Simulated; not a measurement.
# Formation energy and levels of the substitutional impurity Ni_Al in Al2O3 (R-3c)

Aim: at which Fermi levels does Ni_Al in Al2O3 (R-3c) change its charge? The model is a cell of 80 host atoms with 1 Al taken out and 1 Ni put in.

Main program and level: unnamed code; place-levels on PBEsol runs: charge-transition levels and formation energies with image-charge correction and potential alignment at the atomic sites; PAW set soft_1.

The experiments to compare with:

“Multi-petahertz electron interference in Cr:Al2O3 solid-state material” (2018, pmc:5906618) quotes from earlier work for Al2O3, alpha (corundum) (high-purity reference sample): band gap (optical band gap of host from absorption) 8.7 eV [literature value quoted for a high-purity sample; optical absorption edge, temperature …].

## 1. Starting point

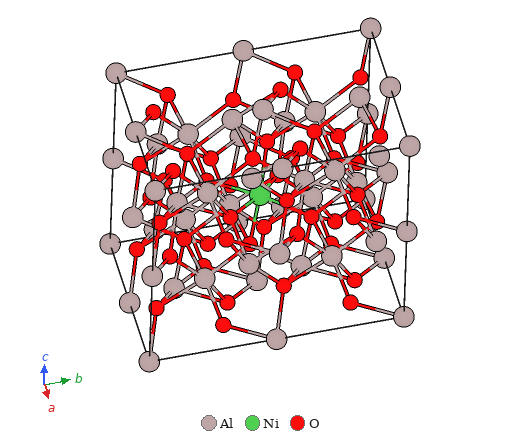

The starting structure, seen slightly off an axis (aluminium light grey, nickel green, oxygen red). Bonds to atoms that aren't drawn are left out. Some periodic images of atoms are drawn too.

The cell holds 80 atoms: 31 Al, 1 Ni and 48 O. Its edges and angles: a = 10.278 Å, b = 10.278 Å, c = 10.278 Å, α = 55.3°, β = 55.3°, γ = 55.3°. It derives from Al2O3 (space group R-3c). Nearest the centre at fractional (0.426, 0.426, 0.426): Ni2 at 0.00 Å, O49 at 1.86 Å, O20 at 1.86 Å, O26 at 1.86 Å, O47 at 1.97 Å, O25 at 1.97 Å, O18 at 1.97 Å, Al1 at 2.66 Å.

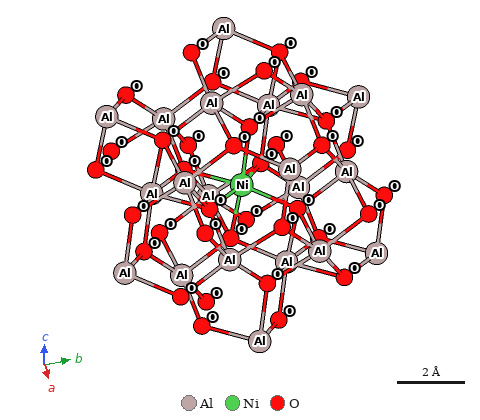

The atoms within 5 Å of the centre.

Screening for the image-charge correction: ε∞ = (3.29, 3.29, 3.26), ε0 = (9.66, 9.66, 11.75), from a response run on this crystal (DFPT, PBEsol) at that run's own cell.

The cell's shortest repeat is 9.5 Å.

## 2. The runs of each charge state

Levels follow from differences of total energies between charge states, each relaxed by itself.

Each atom starts 0.05 Å or so off its site in a random direction: a symmetric start keeps its symmetry, and would miss off-centre moves and Jahn–Teller distortions. Forces are taken at one point at (¼, ¼, ¼). The cell holds 2 electrons more than the neutral one, with a uniform background that keeps it neutral on the whole. The electron count is odd, so at least one spin is unpaired; this run locks the moment at 1 μB.

The sampling was tested on the host first: at the k-points planned (1x1x1 shifted 0.25 0.25 0.25) its energy lies 0.004 eV an atom from the dense-mesh value, under the bound of 0.02 eV set for this test; that bounds the host's error, not the defect's.

One of the inputs; charge, spin and start change from state to state.

qm2_M1.relax/input.yaml

```yaml
crystal:
  lattice:
    - [4.77330533, 2.75586912, 8.67524507]
    - [-4.77330533, 2.75586912, 8.67524507]
    - [0.0, -5.51173823, 8.67524507]
  atoms:
    - { symbol: Al, position: [0.3239766, 0.3239766, 0.3239766] }
    - { symbol: Ni, position: [0.4260234, 0.4260234, 0.4260234], spin: 1.0 }
[... 8 atom lines left out ...]
    - { symbol: Al, position: [0.3239766, 0.3239766, 0.8239766] }
[... 4 atom lines left out ...]
    - { symbol: O, position: [0.47208415, 0.125, 0.77791585] }
[... 1 atom line left out ...]
    - { symbol: O, position: [0.375, 0.22208415, 0.52791585] }
[... 1 atom line left out ...]
    - { symbol: O, position: [0.27791585, 0.47208415, 0.625] }
    - { symbol: Al, position: [0.3239766, 0.8239766, 0.3239766] }
[... 3 atom lines left out ...]
    - { symbol: O, position: [0.22208415, 0.52791585, 0.375] }
    - { symbol: O, position: [0.47208415, 0.625, 0.27791585] }
[... 2 atom lines left out ...]
    - { symbol: O, position: [0.125, 0.77791585, 0.47208415] }
[... 3 atom lines left out ...]
    - { symbol: Al, position: [0.0739766, 0.5739766, 0.5739766] }
[... 4 atom lines left out ...]
    - { symbol: O, position: [0.375, 0.72208415, 0.52791585] }
[... 2 atom lines left out ...]
    - { symbol: Al, position: [0.8239766, 0.3239766, 0.3239766] }
[... 5 atom lines left out ...]
    - { symbol: O, position: [0.52791585, 0.375, 0.22208415] }
[... 1 atom line left out ...]
    - { symbol: O, position: [0.625, 0.27791585, 0.47208415] }
    - { symbol: O, position: [0.77791585, 0.47208415, 0.125] }
[... 2 atom lines left out ...]
    - { symbol: Al, position: [0.5739766, 0.0739766, 0.5739766] }
[... 3 atom lines left out ...]
    - { symbol: O, position: [0.52791585, 0.375, 0.72208415] }
[... 5 atom lines left out ...]
    - { symbol: Al, position: [0.5739766, 0.5739766, 0.0739766] }
[... 1 atom line left out ...]
    - { symbol: O, position: [0.72208415, 0.52791585, 0.375] }
[... 14 atom lines left out ...]
    - { symbol: O, position: [0.77791585, 0.97208415, 0.625] }
  host:
    repeats: [2, 2, 2]
    atoms:
      - { symbol: Al, position: [0.6479532, 0.6479532, 0.6479532] }
      - { symbol: Al, position: [0.8520468, 0.8520468, 0.8520468] }
      # ... 8 more atoms of the perfect host
total_charge: -2
basis:
  ecutwfc: 420
  xc_grid: 2
hamiltonian:
  xc: pbesol
  pseudopotentials: { kind: paw, paw: { folder: soft_1 }, xc_functional: pbe }
kpoints:
  mp_grid: { grid: [1, 1, 1], shift: [0.25, 0.25, 0.25] }
magnetization:
  spin_polarized: true
  initial_magnetization: 1
  spin_locking: { lock_magnetization: hard }
scf:
  occupations: { method: fixed }
  max_iter: 80
output:
  forces: true
  charged_corrections:
    epsilon: [3.29, 3.29, 3.26]
    static_epsilon: [9.66, 9.66, 11.75]
    defect_position: [0.426023, 0.426023, 0.426023]
relax:
  f_tol: 0.02
  max_steps: 80
  random_displacement: { amplitude: 0.05, seed: 1788 }
checkpoint:
  write: "../qm2_M1.relax.run"
  compress: false
  write_wavefunctions: true
  write_every: 100000
```

On the command line:

```sh
dft run input.yaml --threads 4 --pin off --max-ram 15073MiB --backend cpu --events-out ev --progress --plain --runs-dir out
```

Defect states can disperse in a cell of this size, so the energy is taken again at a 2×2×2 shifted mesh, on the relaxed structure.

The run of this state that the levels use, under PBEsol:

qm2_M1.point/input.yaml

```yaml
crystal:
  checkpoint: "../qm2_M1.relax.run"
  host: checkpoint
total_charge: -2
basis:
  ecutwfc: 420
  xc_grid: 2
hamiltonian:
  xc: pbesol
  pseudopotentials: { kind: paw, paw: { folder: soft_1 }, xc_functional: pbe }
kpoints:
  mp_grid: { grid: [2, 2, 2], shift: [0.5, 0.5, 0.5] }
magnetization:
  spin_polarized: true
  initial_magnetization: 1
  spin_locking: { lock_magnetization: hard }
scf:
  occupations: { method: fermi_dirac, width: 0.01 }
  max_iter: 80
output:
  forces: true
  eigenvalues: true
  charged_corrections:
    epsilon: [3.29, 3.29, 3.26]
    static_epsilon: [9.66, 9.66, 11.75]
    defect_position: [0.426023, 0.426023, 0.426023]
  eigenstates: { localisation: true }
  populations: true
  efg: {}
checkpoint:
  read: "../qm2_M1.relax.run"
  write: "../qm2_M1.point.run"
  compress: false
  write_wavefunctions: false
  write_every: 100000
```

Relaxations under PBEsol at one point at (¼, ¼, ¼); times on 4 threads of Arm Neoverse V1, shared host:

```tsv
charge	moment (μB)	occupations	outcome	steps	largest displacement against the far atoms (Å)	time
−2	1	fixed	converged	11	0.33	7.5 min
−1	0	fixed	converged	6	0.12	2 min
−1	2	fixed	converged	5	0.12	1.9 min
0	1	fixed	converged	9	0.08	3.5 min
0	3	fixed	converged	5	0.07	2.1 min
+1	0	fixed	converged	5	0.11	63 s
+1	4	fixed	converged	11	0.06	5.1 min
+1	2	fixed	converged	12	0.07	5.8 min
```

Single points under PBEsol at a 2×2×2 shifted mesh; times on 4 threads of Arm Neoverse V1, shared host:

```tsv
charge	moment (μB)	occupations	outcome	time
−2	1	fermi-dirac	converged	3.1 min
−1	0	fermi-dirac	converged	1.8 min
−1	2	fermi-dirac	converged	2.8 min
0	1	fermi-dirac	converged	2.7 min
0	3	fermi-dirac	converged	2.8 min
+1	0	fermi-dirac	converged	71 s
+1	4	fermi-dirac	converged	4.1 min
+1	2	fermi-dirac	converged	3 min
```

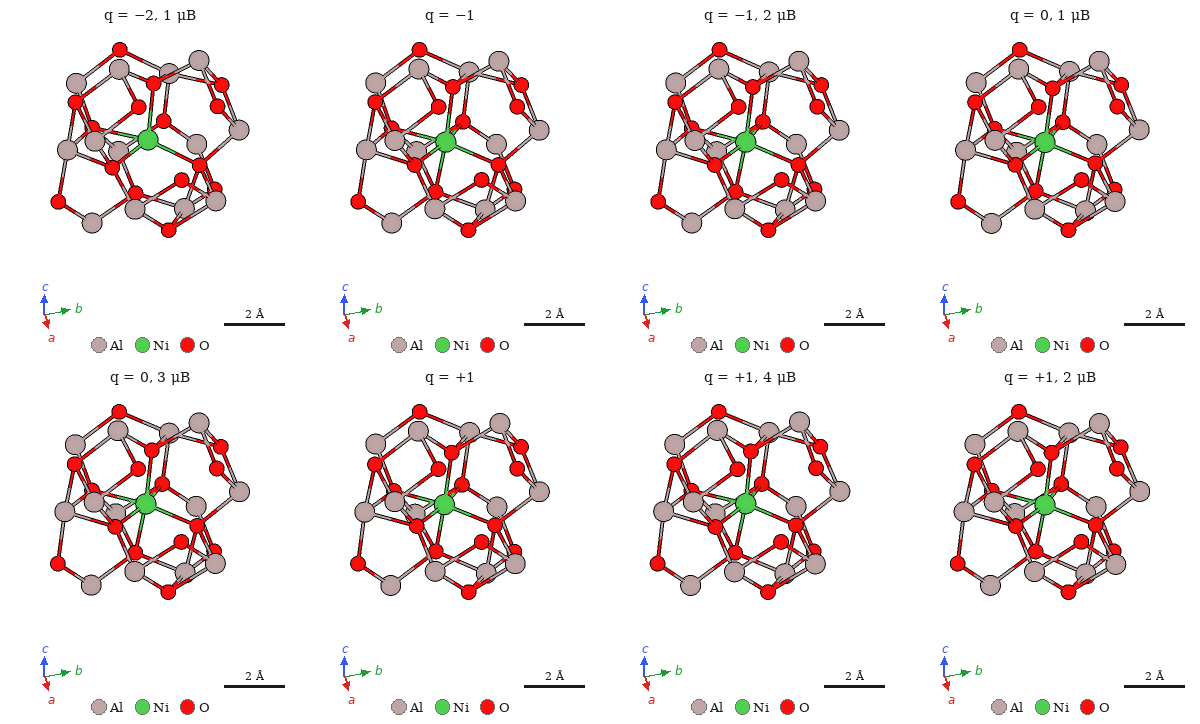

The structures near the centre after relaxation with PBEsol, by charge.

Distances (Å) from Ni2 to the nearest atoms after relaxation with PBEsol:

```tsv
charge	moment (μB)	1.	2.	3.	4.	5.	6.
−2	1	O 1.94	O 1.95	O 1.96	O 2.24	O 2.40	O 2.40
−1	0	O 1.97	O 1.97	O 1.97	O 2.08	O 2.08	O 2.08
−1	2	O 1.97	O 1.97	O 1.97	O 2.07	O 2.07	O 2.07
0	1	O 1.87	O 1.90	O 1.95	O 1.96	O 2.00	O 2.01
0	3	O 1.90	O 1.90	O 1.90	O 2.06	O 2.06	O 2.06
+1	0	O 1.89	O 1.89	O 1.89	O 1.90	O 1.90	O 1.90
+1	4	O 1.85	O 1.86	O 1.88	O 2.06	O 2.07	O 2.07
+1	2	O 1.87	O 1.88	O 1.91	O 1.91	O 1.99	O 2.01
```

## 3. Levels against the band edges, PBEsol

A charged cell interacts with its images and the background, and its potential has another zero than the host's. place-levels removes the first by a point-charge model, screened by the static dielectric constant since the ions have relaxed around the charge, and the second by comparing potentials at atoms far from the defect.

The host is a run of the defect-free crystal in the same cutoffs, grids and k-points, so that basis and sampling errors cancel in part in the differences. The host is run in a cell of 10 atoms on a matching mesh. Its band edges are searched through the zone by a band path, so the gap is smaller than, or equal to, that on the mesh. Chemical potentials are energies per atom of Al (fcc) and Ni (fcc), run with the same functional and cutoff.

levels.point.yaml

```yaml
host:
  run: host.point.run
states: [qm2_M1.point.run, qm1.point.run, qm1_M2.point.run, q0_M1.point.run, q0_M3.point.run, qp1.point.run, qp1_M4.point.run, qp1_M2.point.run]
geometry_from:
  qm2_M1.point.run: qm2_M1.relax.run
  qm1.point.run: qm1.relax.run
  qm1_M2.point.run: qm1_M2.relax.run
  q0_M1.point.run: q0_M1.relax.run
  q0_M3.point.run: q0_M3.relax.run
  qp1.point.run: qp1.relax.run
  qp1_M4.point.run: qp1_M4.relax.run
  qp1_M2.point.run: qp1_M2.relax.run
  host.point.run: host.relax.run
chemical_potentials:
  Al:
    energy: -524.554572
    dataset: <sha256 of the dataset>
  Ni:
    energy: -5804.977605
    dataset: "<sha256 of the dataset>"
epsilon: [3.29, 3.29, 3.26]
static_epsilon: [9.66, 9.66, 11.75]
vertical:
  - { from: qm2_M1.point.run, to: qm2_M1.point_neutral.run }
  - { from: qm1.point.run, to: qm1.point_neutral.run }
  - { from: qm1_M2.point.run, to: qm1_M2.point_neutral.run }
  - { from: qp1.point.run, to: qp1.point_neutral.run }
  - { from: qp1_M4.point.run, to: qp1_M4.point_neutral.run }
  - { from: qp1_M2.point.run, to: qp1_M2.point_neutral.run }
```

On the command line:

```sh
dft place-levels levels.point.yaml -- --threads 4 --pin off --max-ram 15073MiB
```

Numbers of over 12 decimals in the logs are rounded to 6 here.

What it wrote:

```text
[... repeated set-up lines and file paths are left out, and long positions are rounded to six places ...]
(+1/0) 1.360 eV above the valence edge, 4.678 eV under the conduction edge
(0/-1) 2.148 eV above the valence edge, 3.890 eV under the conduction edge
(-1/-2) 5.565 eV above the valence edge, 0.473 eV under the conduction edge
formation energy of charge +1: +4.959 eV with the Fermi level at the valence edge
formation energy of charge 0: +6.319 eV with the Fermi level at the valence edge
formation energy of charge -1: +8.467 eV with the Fermi level at the valence edge
formation energy of charge -2: +14.033 eV with the Fermi level at the valence edge
vertical -2 to 0: no energy, since no alignment is typed
  the change from vertical[0].from (qm2_M1.point.run) to vertical[0].to (qm2_M1.point_neutral.run): by its potential at epsilon [3.29, 3.29, 3.26] it stands at 0.438 0.437 0.443, with an rms radius of about 2.2 Å (1.3 1.3 1.3 Å across the planes of the cell's [...]
vertical -1 to 0: no energy, since no alignment is typed
  the change from vertical[1].from (qm1.point.run) to vertical[1].to (qm1.point_neutral.run): by its potential at epsilon [3.29, 3.29, 3.26] it stands at 0.428 0.428 0.426, with an rms radius of about 2.2 Å (1.2 1.2 1.2 Å across the planes of the cell's [...]
vertical -1 to 0: no energy, since no alignment is typed
  the change from vertical[2].from (qm1_M2.point.run) to vertical[2].to (qm1_M2.point_neutral.run): by its potential at epsilon [3.29, 3.29, 3.26] it stands at 0.426 0.427 0.427, with an rms radius of about 2.3 Å (1.3 1.3 1.3 Å across the planes of the cell's [...]
vertical +1 to 0: no energy, since no alignment is typed
  the change from vertical[3].from (qp1.point.run) to vertical[3].to (qp1.point_neutral.run): by its potential at epsilon [3.29, 3.29, 3.26] it stands at 0.421 0.421 0.421, with an rms radius of about 2.3 Å (1.3 1.3 1.3 Å across the planes of the cell's [...]
vertical +1 to 0: no energy, since no alignment is typed
  the change from vertical[4].from (qp1_M4.point.run) to vertical[4].to (qp1_M4.point_neutral.run): by its potential at epsilon [3.29, 3.29, 3.26] it stands at 0.428 0.453 0.454, with an rms radius of about 2.6 Å (1.5 1.5 1.4 Å across the planes of the cell's [...]
vertical +1 to 0: no energy, since no alignment is typed
  the change from vertical[5].from (qp1_M2.point.run) to vertical[5].to (qp1_M2.point_neutral.run): by its potential at epsilon [3.29, 3.29, 3.26] it stands at 0.461 0.477 0.387, with an rms radius of about 2.5 Å (1.5 1.5 1.3 Å across the planes of the cell's [...]
  edges by pbesol, gap 6.038 eV; the host is sampled to repeats of 19.09 Å
  the defect's cells are sampled to repeats of 19.09 Å, like sampling
  charge +1: -49114.1328 eV with its correction of +0.321 eV, at epsilon [9.66, 9.66, 11.75], aligned at sites: +0.0922 eV, mean over 29 atomic sites at or beyond 4.77 Å from the defect at [0.4260, 0.4260, 0.4260], with +0.000000 for the charge's moments and [...]
  charge 0: +0.000 eV for its dipole among its images, +0.004 omitted
  charge -1: -49095.6138 eV with its correction of +0.126 eV, at epsilon [9.66, 9.66, 11.75], aligned at sites: +0.1028 eV, mean over 29 atomic sites at or beyond 4.77 Å from the defect at [0.4260, 0.4260, 0.4260], with +0.000000 for the charge's moments and [...]
  charge -2: -49082.5432 eV with its correction of +0.746 eV, at epsilon [9.66, 9.66, 11.75], aligned at sites: +0.0848 eV, mean over 29 atomic sites at or beyond 4.77 Å from the defect at [0.4260, 0.4260, 0.4260], with +0.000000 for the charge's moments and [...]
  states[0] (qm2_M1.point.run): levels filled in part (TS 0.002 eV): its energy is of no whole electron's
  charge +1: states[7] (qp1_M2.point.run) stands 1.224 eV higher, with a moment of 2.00 μB against 0.00
  charge +1: states[6] (qp1_M4.point.run) stands 2.030 eV higher, with a moment of 4.00 μB against 0.00
  states[6] (qp1_M4.point.run): levels filled in part (TS 0.007 eV): its energy is of no whole electron's
  charge 0: states[4] (q0_M3.point.run) stands 0.718 eV higher, with a moment of 3.00 μB against 1.00
  charge -1: states[1] (qm1.point.run) stands 1.039 eV higher, with a moment of 0.00 μB against 2.00
  states[1] (qm1.point.run): levels filled in part (TS 0.026 eV): its energy is of no whole electron's
  of states[0] (qm2_M1.point.run): it parts from the run that its charge is read beside by 2 carriers, of which the mean alone is read, by its potential at epsilon [3.29, 3.29, 3.26], taken for that of held ions (one typed too small widens it): that is [...]
  of states[7] (qp1_M2.point.run): it parts from the run at its places by a charge that spreads by about 1.5 Å along one vector (1.4 Å or more is wide), by its potential at epsilon [3.29, 3.29, 3.26], taken for that of held ions (one typed too small widens [...]
  of states[6] (qp1_M4.point.run): it parts from the run at its places by a charge that spreads by about 1.5 Å along one vector (1.4 Å or more is wide), by its potential at epsilon [3.29, 3.29, 3.26], taken for that of held ions (one typed too small widens [...]
  of states[4] (q0_M3.point.run): its moments are held at its close (magnetization.spin_locking), by a field of 0.152 eV a Bohr magneton, and its energy and levels are of the state that this holds: a run that lets them go can end lower; [...]
  vertical[0].from (qm2_M1.point.run): levels filled in part (TS 0.002 eV): its energy is of no whole electron's
  of vertical[0].from (qm2_M1.point.run): its displacements don't fall off away from the defect: farther atoms stand 0.014 Å off the host's places. [...]
  vertical[0].to (qm2_M1.point_neutral.run): levels filled in part (TS 0.003 eV): its energy is of no whole electron's
  of vertical[0].to (qm2_M1.point_neutral.run): its displacements don't fall off away from the defect: farther atoms stand 0.014 Å off the host's places. [...]
  vertical[1].from (qm1.point.run): levels filled in part (TS 0.026 eV): its energy is of no whole electron's
  vertical[1].to (qm1.point_neutral.run): levels filled in part (TS 0.010 eV): its energy is of no whole electron's
  vertical[2].to (qm1_M2.point_neutral.run): levels filled in part (TS 0.010 eV): its energy is of no whole electron's
  vertical[3].to (qp1.point_neutral.run): levels filled in part (TS 0.012 eV): its energy is of no whole electron's
  vertical[4].from (qp1_M4.point.run): levels filled in part (TS 0.007 eV): its energy is of no whole electron's
  of vertical[4].from (qp1_M4.point.run): its moments are held at its close (magnetization.spin_locking), by a field of 0.255 eV a Bohr magneton, and its energy and levels are of the state that this holds: a run that lets them go can end lower; [...]
  vertical[4].to (qp1_M4.point_neutral.run): levels filled in part (TS 0.011 eV): its energy is of no whole electron's
  of vertical[5].from (qp1_M2.point.run): its moments are held at its close (magnetization.spin_locking), by a field of 0.391 eV a Bohr magneton, and its energy and levels are of the state that this holds: a run that lets them go can end lower; [...]
  vertical[5].to (qp1_M2.point_neutral.run): levels filled in part (TS 0.004 eV): its energy is of no whole electron's
```

Elapsed: 1.1 s, on 4 threads of Arm Neoverse V1, shared host.

(Continued in part 2 of 2.)

[Logs are printed without paths, hosts, clocks, repeated set-up lines and the standing remarks that a program may print on its own settings, such as how far it seeks lower states.]

[Hosts, paths, dates, database ids (printed as entryN), source tags and the programs' standing remarks are cut or masked in the printed files.]

[Where a table of states has a column of steps, it counts the stored structures, which are thinned; the runs took as many ionic steps or more.]

[A defect's name tells the site on which it was built; relaxed atoms can leave that site.]

[For some hosts the program warned that the k-mesh of the response run may be too coarse for force constants and the static dielectric constant; such warnings are not shown here.]
